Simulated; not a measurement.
# AgO2 (model structure) sheet: optical absorption, part 2 of 2

Wanted: the polarisability per area and the absorbance of a AgO2 (model structure) sheet. The cell was made here by substitution or stacking, whether or not such a phase is known.

DFT, PBE, plane-wave PAW, default files, scalar-relativistic, independent-particle optical response without local fields.

So far: The starting structure; Relaxation.

## (3) Ground state and bands

The self-consistent density comes first; it also tells whether there is a gap, which decides the occupations and the need for a Drude term.

This step: DFT, PBE, plane-wave PAW, default files, scalar-relativistic, ground state.

The cell differs from the one that the last finished run ended in (c 32.442 → 19.420 Å).

input.yaml reads:

```yaml
crystal:
  lattice:
    - [3.0649041387, 0.0, 0.0]
    - [0.0, 4.624198298, 0.0]
    - [0.0, 0.0, 19.42]
  atoms:
    - { symbol: Ag, position: [0.0, 0.0, 0.5486185201] }
    - { symbol: Ag, position: [0.5, 0.5, 0.4513814799] }
    - { symbol: O, position: [0.0, 0.5, 0.5221914414] }
    - { symbol: O, position: [0.0, 0.5, 0.3862115633] }
    - { symbol: O, position: [0.5, 0.0, 0.4778085586] }
    - { symbol: O, position: [0.5, 0.0, 0.6137884367] }
kpoints:
  mp_grid: { grid: [9, 6, 1] }
  band_path:
    path:
      - [0.0, 0.0, 0.0]
      - [0.5, 0.0, 0.0]
      - [0.5, 0.5, 0.0]
      - [0.0, 0.5, 0.0]
      - [0.0, 0.0, 0.0]
      - [0.5, 0.5, 0.0]
    npoints: 12
scf:
  occupations: { method: fermi_dirac, width: 0.05 }
  n_extra_bands: 10
hamiltonian:
  xc: pbe
  pseudopotentials: { kind: paw }
output:
  forces: true
  stress: true
  populations: true
  write_bands: true
  write_density: true
  write_potential: true
  elf: true
  volumetric_format: npy
```

On the command line:

```sh
> dft run input.yaml --threads 4 --pin off --max-ram 8192MiB --backend cpu --events-out ev --progress --plain --runs-dir out
```

Numbers of over 12 decimals in the logs are rounded to 6 here.

What it wrote:

```text
[...]
Crystal: 6 atoms, lattice volume = 275.234 Å³
Basis set: ecut = 420 eV, 5369 PW (Γ), exchange–correlation on 48×64×270 points (8 copies of the dense FFT grid, shifted against one another)
Bands: 41, of which v1, the nominal top of the filled ones, is band 31 counted from 1 (30 counted from 0)
Symmetry: 8 space group operations
[...]
k-points: 20 of 54
[...]
SCF iter   1: F=—  HF=-17438.369938 eV  |F-HF|=—  |Δ(HF+E_count)|=         —  Δρ=6.30e-3  dr2=5.38e-2  ethr=1.77e-3  ⟨swp⟩=8.0  Hψ=3729  notcnv=0  defer=19
[...]
SCF iter   8: F=-17438.361543 eV  HF=-17438.361542 eV  |F-HF|=1.84e-7  |Δ(HF+E_count)|=   4.33e-7  Δρ=4.11e-6  dr2=7.39e-8  ethr=1.61e-10  ⟨swp⟩=19.4  Hψ=6718  notcnv=0
SCF 1 converged in 8 iterations: F = -17438.361543 eV  dr2 = 7.39e-8
[...]
NSCF: frozen V_eff on 61 k-points
WARN: The output density's exchange-correlation potential varies sharply where the density is thin. Do not read a vacuum level from v_tot or v_xc, or from such a field of the output density. On a cell that repeats whose density bears no net charge and no dipole along the vacuum's axis use v_es (v_loc + v_h of the components); under efield.dipole_correction with no amplitude use v_es + v_field, which holds any externa [...]
SCF converged after 8 iterations
Free energy (F): -17438.361543 eV
[...]
Internal energy: -17438.319783 eV  (E = F + TS)
E sigma→0 (E₀):  -17438.340663 eV
Entropy (-TS):   -0.041760 eV (-6.960 meV/atom)
Fermi energy:    -3.522093 eV
[...]
--- Forces (eV/Å), atoms counted from 1 ---
  atom   1  Ag     0.00000000    -0.00000000     0.00610983
  atom   2  Ag    -0.00000000     0.00000000    -0.00610983
  atom   3  O     -0.00000000     0.00000000     0.00190656
  atom   4  O      0.00000000    -0.00000000     0.00387855
  atom   5  O      0.00000000    -0.00000000    -0.00190656
  atom   6  O     -0.00000000     0.00000000    -0.00387855
  max |Σ_I F_I| component: 0.00e0 eV/Å
--- Stress (GPa, compression-positive) ---
        0.000986      -0.000000       0.000000
       -0.000000       0.010297      -0.000000
        0.000000      -0.000000      -0.003212
  P = ⅓ Tr σ = 0.0027 GPa (0.027 kbar)
--- Band table (eV; the first three rows and the last of 20) ---
  k-point 0: bands = [... 27 lower, -4.8283, -4.2512, -4.0970, -4.0831, -3.5559, -1.7634, -1.6203, 1.7189, ... 6 higher]
  k-point 1: bands = [... 27 lower, -4.7791, -4.1663, -4.0951, -3.6080, -3.4810, -1.7470, -1.6231, 1.9936, ... 6 higher]
  k-point 2: bands = [... 27 lower, -4.8496, -4.2019, -4.1404, -3.2724, -3.0745, -1.7070, -1.6357, 2.7964, ... 6 higher]
  k-point 19: bands = [... 27 lower, -5.9186, -3.8465, -3.8465, -3.0909, -3.0909, -2.5029, -2.5029, 5.7258, ... 6 higher]
--- Löwdin populations: 6 sites ---
  site symbol       q [e]
     0     Ag     17.5689
     1     Ag     17.5689
     2      O      6.6994
     3      O      6.5757
     4      O      6.6994
     5      O      6.5757
  spilling = 0.005029 (of n_electrons = 62.000000)
```

The job ended after 7.1 s (4 threads of Arm Neoverse V2, shared host; peak memory 0.77 GiB).

Numbers from this step:

```
free energy         : -17438.3615 eV
Fermi energy        : -3.522 eV
electrons           : 62
symmetry operations : 8
gap on the path     : 0 eV
```

There are states at the Fermi level within the smearing, so the occupations stay smeared and the carriers get a Drude term. The cell is left with forces up to 0.01 eV/Å after its relaxation.

The electronic bands at the labelled points (eV, zero at the Fermi level; # counts the bands kept):

```csv
point,#16,#17,#18,#19,#20,#21,#22,#23
Γ,-1.31,-0.73,-0.57,-0.56,-0.03,1.76,1.90,5.24
X,-1.93,-1.62,-1.62,-0.11,-0.11,1.11,1.11,9.61
S,-2.65,-0.32,-0.32,0.45,0.45,1.03,1.03,9.30
Y,-1.54,-0.67,-0.67,0.48,0.48,1.86,1.86,7.47
Γ,-1.31,-0.73,-0.57,-0.56,-0.03,1.76,1.90,5.24
S,-2.65,-0.32,-0.32,0.45,0.45,1.03,1.03,9.30
```

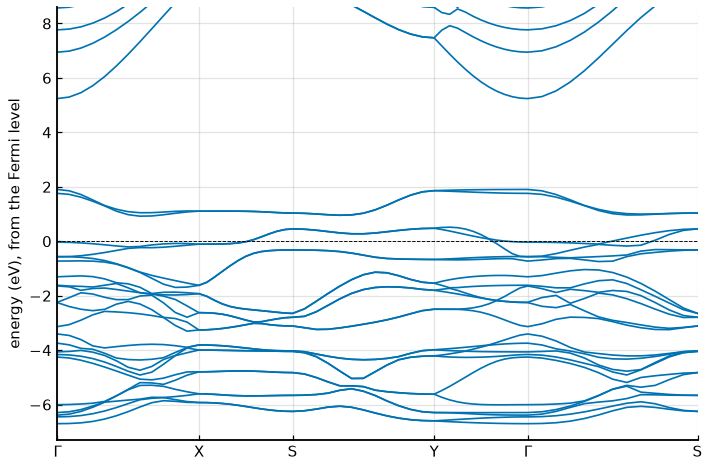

Electronic bands along the path.

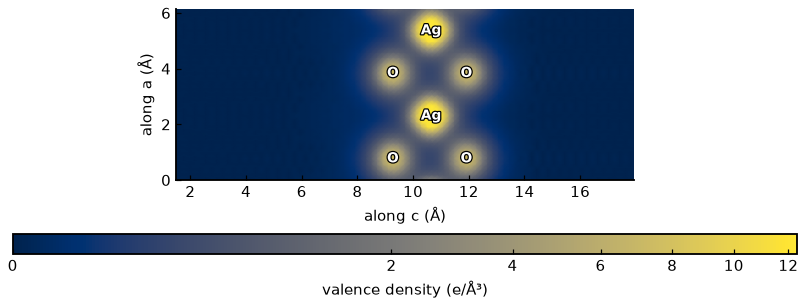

Valence density in the ca plane at fractional y = 0.000, with atoms of Ag and O within 0.2 Å of it. It is the smooth field of the valence electrons, not physical close to the nuclei. The map starts off the cell's origin, so that atoms lie inside it. The colour scale is stretched toward low values. The far vacuum is left out of the map.

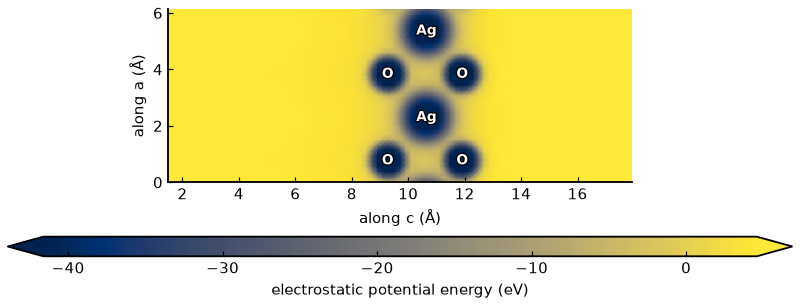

Electrostatic potential energy in the ca plane at fractional y = 0.000, with atoms of Ag and O within 0.2 Å of it. With pseudopotentials it is smooth inside the atoms' cores, unlike the true potential. The map starts off the cell's origin, so that atoms lie inside it. The far vacuum is left out of the map.

## (4) Spectrum

With the density converged, the vertical transitions are summed over the zone.

This step: DFT, PBE, plane-wave PAW, default files, scalar-relativistic, independent-particle optical response without local fields.

input.yaml, the sections that differ from step 3:

```yaml
kpoints:
  mp_grid: { grid: [11, 8, 1] }
scf:
  occupations: { method: fermi_dirac, width: 0.1 }
output:
  optics:
    e_range: [0, 15]
    de: 0.05
    sigma: 0.1
    drude_damping: 0.1
    nscf_kmesh: { grid: [16, 12, 1] }
    bands: { spectra_wanted_up_to: 15 }
# crystal, hamiltonian: as in step 3
```

What it wrote:

```text
[...]
Crystal: 6 atoms, lattice volume = 275.234 Å³
Basis set: ecut = 420 eV, 5369 PW (Γ)
Bands: 38, of which v1, the nominal top of the filled ones, is band 31 counted from 1 (30 counted from 0)
Symmetry: 8 space group operations
[...]
k-points: 30 of 88
[...]
SCF iter   1: F=—  HF=-17438.432241 eV  |F-HF|=—  |Δ(HF+E_count)|=         —  Δρ=6.69e-3  dr2=8.84e-2  ethr=1.77e-3  ⟨swp⟩=8.1  Hψ=5250  notcnv=0
[...]
SCF iter  12: F=-17438.422718 eV  HF=-17438.422718 eV  |F-HF|=4.00e-11  |Δ(HF+E_count)|=  1.93e-10  Δρ=4.94e-8  dr2=7.26e-12  ethr=1.00e-12  ⟨swp⟩=3.9  Hψ=3373  notcnv=0
SCF 1 converged in 12 iterations: F = -17438.422718 eV  dr2 = 7.26e-12
[...]
WARN: output.optics: on 12 of the rows wanted, those up to 15.000 eV, the energy-loss function is not bounded in the bands left out, and is left empty along some axis. In full: what the bands over the 87 summed would add to eps1, eps2 and the energy-loss function is held between a lower and an upper bound (12 Lanczos steps). eps1, eps2 and their loss function (loss_summed_bands) are given on every row as the summed b [...]
SCF converged after 12 iterations
Free energy (F): -17438.422718 eV
[...]
Internal energy: -17438.267717 eV  (E = F + TS)
E sigma→0 (E₀):  -17438.345217 eV
Entropy (-TS):   -0.155001 eV (-25.833 meV/atom)
Fermi energy:    -3.481965 eV
[...]
--- Band table (eV; the first three rows and the last of 30) ---
  k-point 0: bands = [... 27 lower, -4.8192, -4.2405, -4.1030, -4.0797, -3.5561, -1.7532, -1.6108, 1.7272, ... 3 higher]
  k-point 1: bands = [... 27 lower, -4.7721, -4.1655, -4.0870, -3.7834, -3.5121, -1.7438, -1.6122, 1.8818, ... 3 higher]
  k-point 2: bands = [... 27 lower, -4.7935, -4.1925, -4.1141, -3.3837, -3.2602, -1.7186, -1.6179, 2.3430, ... 3 higher]
  k-point 29: bands = [... 27 lower, -5.9746, -3.8507, -3.8507, -3.0640, -3.0640, -2.4876, -2.4876, 5.7514, ... 3 higher]
```

Run time: 1.8 min. Hardware: 4 threads; peak memory 2 GiB; 6.8 min of CPU time.

Read-outs, printed or worked out from the files:

| Quantity | Value |
| --- | --- |
| strongest absorbance peak | 2.911 eV |
| peak absorbance | 21.21 % |
| bands summed | 87 |
| spectra valid up to | 22.54 eV |
| program's estimate of the k-sum error in Im epsilon | 0.05 % |
| electrons in the f-sum | 23.74 |

The absorbance of the free sheet has structure finer than the step of the table below, so its rows give means over 0.5 eV, whole bins alone (the curve runs from 0.3 to 15 eV). Peaks (eV: height): E ∥ x 0.75: 5.03, 2.30: 17.6, 2.90: 21.2, 7.05: 4.91, 12.10: 10.1; E ∥ y 0.65: 13.4, 2.05: 6.43, 14.50: 8.82.

Absorbance of the free sheet against photon energy; means over each step:

```csv
photon energy (eV),E ∥ x (%),E ∥ y (%)
1.0,1.95,4.81
1.5,4.69,1.52
2.0,13.2,4.72
2.5,13.8,1.26
3.0,19.0,1.23
3.5,11.2,0.633
4.0,6.32,0.787
4.5,1.89,1.09
5.0,0.836,0.330
5.5,0.555,0.899
6.0,0.844,2.10
6.5,0.906,1.66
7.0,3.99,1.85
7.5,3.45,1.65
8.0,2.68,1.66
8.5,2.16,1.68
9.0,2.54,1.95
9.5,3.97,2.67
10.0,2.97,2.94
10.5,2.89,2.97
11.0,3.88,2.88
11.5,4.69,3.42
12.0,8.24,4.44
12.5,8.52,5.62
13.0,6.49,6.86
13.5,6.79,7.34
14.0,6.37,6.81
14.5,6.43,8.40
```

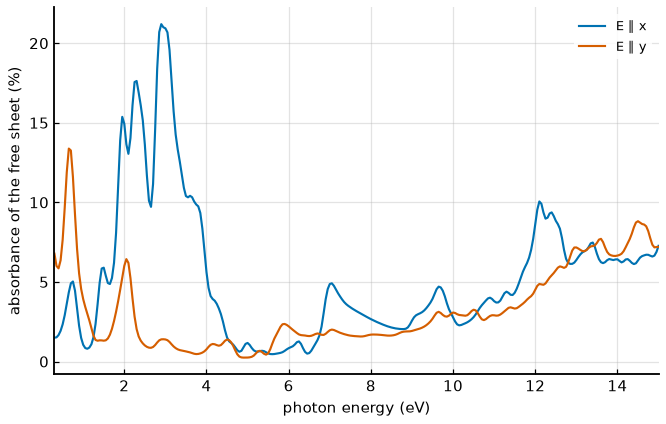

Absorbance of the free sheet, plotted against photon energy.

The Im polarisability per area has structure finer than the step of the table below, so its rows give means over 1 eV, whole bins alone (the curve runs from 0.3 to 15 eV). Peaks (eV: height): E ∥ x 0.7: 11.6, 1.4: 6.74, 1.9: 14.8, 2.2: 15.0, 2.9: 14.8; E ∥ y 0.7: 37.6.

Table of Im polarisability per area by photon energy; means over each step:

```csv
photon energy (eV),E ∥ x (Å),E ∥ y (Å)
1,5.49,13.2
2,10.6,2.64
3,9.88,0.550
4,2.86,0.318
5,0.274,0.182
6,0.194,0.472
7,0.732,0.405
8,0.549,0.327
9,0.474,0.355
10,0.531,0.481
11,0.567,0.442
12,1.09,0.606
13,0.916,0.870
14,0.759,0.887
```

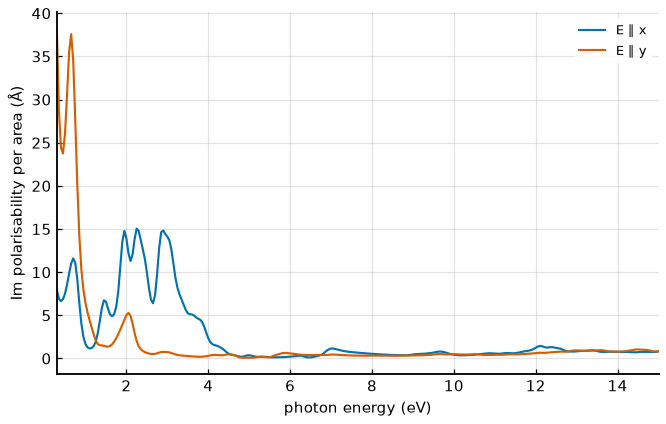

Im polarisability per area against photon energy.

The Re polarisability per area by photon energy:

```csv
photon energy (eV),E ∥ x (Å),E ∥ y (Å)
1,3.59,-17.3
2,5.71,-2.52
3,-2.97,-1.78
4,-5.81,-0.473
5,-2.05,-0.153
6,-0.694,0.0479
7,-0.0317,0.163
8,-0.380,0.232
9,0.0898,0.375
10,-0.157,0.370
11,0.218,0.425
12,0.576,0.603
13,-0.118,0.421
14,-0.207,0.248
15,-0.118,0.0295
```

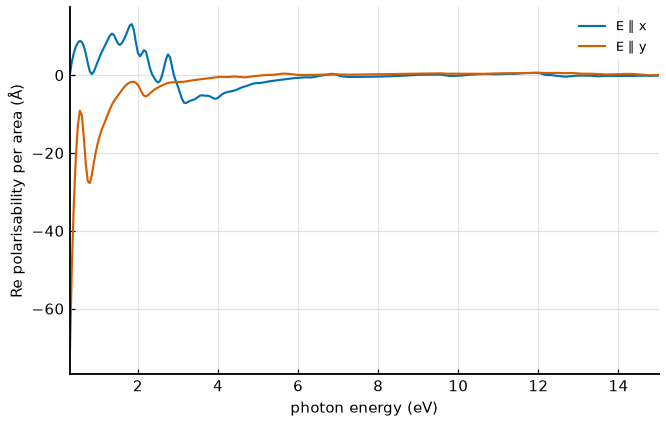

Re polarisability per area against photon energy.

## (5) Summary of results

```json
{"gap on the path": "0 eV", "strongest absorbance peak": "2.91 eV", "peak absorbance": "21.2 %"}
```

What this shows: At this level (PBE, independent particles) the AgO2 sheet is metallic or nearly so and absorbs 17.6 % of green light at normal incidence (E ∥ x). In the base run the highest peak of the absorbance, the carriers’ rise at the lowest energies apart, is 21.2 % of normally incident light, at 2.91 eV (E ∥ x, up to 15 eV). The carriers' damping of 0.1 eV is typed, not computed; it shapes the response at the lowest energies. The run has no spin polarisation; magnetic order or correlation, untested here, could change the spectrum. In the base run the cell is 19.4 Å high, and the in-plane polarisability is (ε − 1) times that height over 4π; a run in another cell uses its own height. The Fermi-Dirac width of 0.1 eV acts as an electron temperature of 1200 K in the carriers' term.

[Logs are printed without paths, hosts, clocks, repeated set-up lines and the standing remarks that a program may print on its own settings, such as how far it seeks lower states.]

[Hosts, paths, dates, database ids (printed as entryN), source tags and the programs' standing remarks are cut or masked in the printed files.]
